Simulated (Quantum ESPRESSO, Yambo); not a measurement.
Two runs on InP (F-43m).

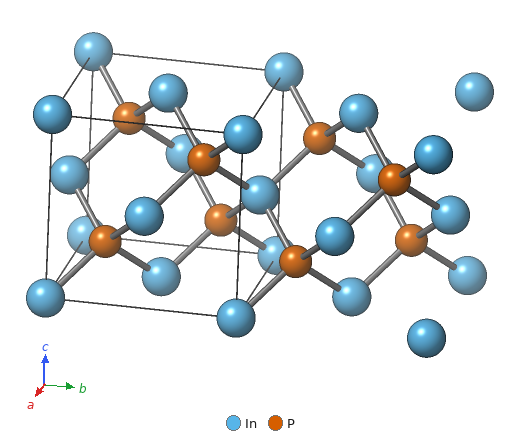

The structure (indium blue, phosphorus orange). Bonds to atoms that aren't drawn are left out. 1×2×1 conventional cells are drawn. Some periodic images of atoms are drawn too.

```xyz
2
Lattice="0.0000 2.9343 2.9343 2.9343 0.0000 2.9343 2.9343 2.9343 0.0000" Properties=species:S:1:pos:R:3 pbc="T T T"
In    0.0000    0.0000    0.0000
P     1.4672    1.4672    1.4672
```

The cell and positions come from the Crystallography Open Database and are kept as given unless a step says otherwise.

The first (Yambo, G0W0 on PBE, norm-conserving files, 4×4×4 mesh, 127 bands, screening to 197.3 eV, Godby-Needs plasmon pole) moved the gap on the mesh from 0.69 eV to 1.37 eV.

Question: What gap does the second give (Yambo, evGW0 on PBE, norm-conserving files, 4×4×4 mesh, 127 bands, screening to 197.3 eV, Godby-Needs plasmon pole, carried to self-consistency)?

1.45 eV, that is +0.07 eV from the first. Updating the levels in G widens the gap a little.

The 4×4×4 mesh is coarse for this cell, which bears on the long-range parts of exchange and screening.

The many-body steps are scalar-relativistic: spin-orbit coupling is not in them.

Wall times in the study that this comes from, which may hold more runs than are used here (PBE, InP, 2 atoms, cutoff 80 Ry), all on 4 MPI ranks of Arm Neoverse V1, shared host:

| program | run | k-mesh | bands | wall time |
| --- | --- | --- | --- | --- |
| Quantum ESPRESSO's pw.x | SCF | 6×6×6 | – | 5.9 s |
| Quantum ESPRESSO's pw.x | states at fixed density | 4×4×4 | 127 | 9.6 s |

Each time is that of one step. Some steps read the files of earlier runs, which need not all be listed here.

[Paths, hosts, dates, memory and timing lines, banners, echoed tables and standing remarks are left out of the program output.]

[Logs are printed without paths, hosts, clocks, repeated set-up lines and the standing remarks that a program may print on its own settings, such as how far it seeks lower states.]

[Runs of the session that timed out or met a known fault of the program may be left out.]

[Hosts, paths, dates, database ids (printed as entryN), source tags and the programs' standing remarks are cut or masked in the printed files.]

[This study's Quantum ESPRESSO runs used version 7.5.]
